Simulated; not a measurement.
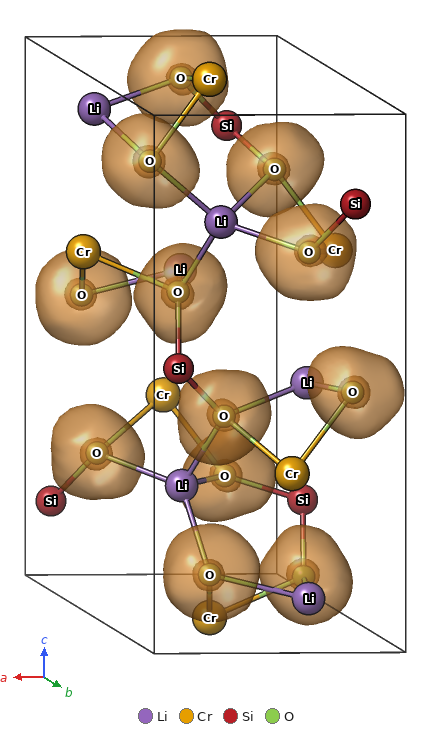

Figure. Li2CrSiO4. Isosurface of the electron localisation function at 0.65 (orange), seen at an oblique angle. Only the valence region is drawn (cores and ρ < 0.01 e/Å³ removed). Sticks mark near contacts.

Space group P3₁21; a structure from a database of computed crystals, not necessarily the ambient phase; not relaxed (largest force 0.5 eV/Å); computed pressure about −6 GPa in this cell; the SCF solution may not be the lowest one; the program warned that another magnetic order may lie lower; spin-polarised.

Method: DFT, r2SCAN, plane-wave PAW, default files, scalar-relativistic.

In a PAW calculation such maps are meaningful between the atoms, not at the nuclei.

### Describe the localisation domains.

The ELF exceeds this value in twelve regions on O in which the atom's valence shell and bonds are merged, counted in one cell of 24 atoms. Regions shared between cells count once. Along the contacts the grid gives the following. Si–O (1.65 Å): the ELF peaks at about 0.85 between the atoms (a shared but strongly polarised pair). Li–O (1.97 Å): the ELF peaks at about 0.85 in the valence shell of O, 0.6 Å from its nucleus, and falls to about 0 next to Li (an ionic contact with no shared pair).

### Which magnetic arrangement did the calculation end in?

Parallel moments (a ferromagnetic arrangement) in this solution; site moments Cr: +3.1 μB (×3) in one cell of 24 atoms.

Timing: the run behind this (24 atoms in its input) took 5.2 min (wall time) on one thread of Arm Neoverse V1, with a peak memory of 1.4 GiB. Launch command: `dft run input.yaml --threads 1 --pin off --max-ram 3072MiB --backend cpu --events-out ev --progress --plain --runs-dir out`. The host was shared, so the time is rough. The program was a development build.
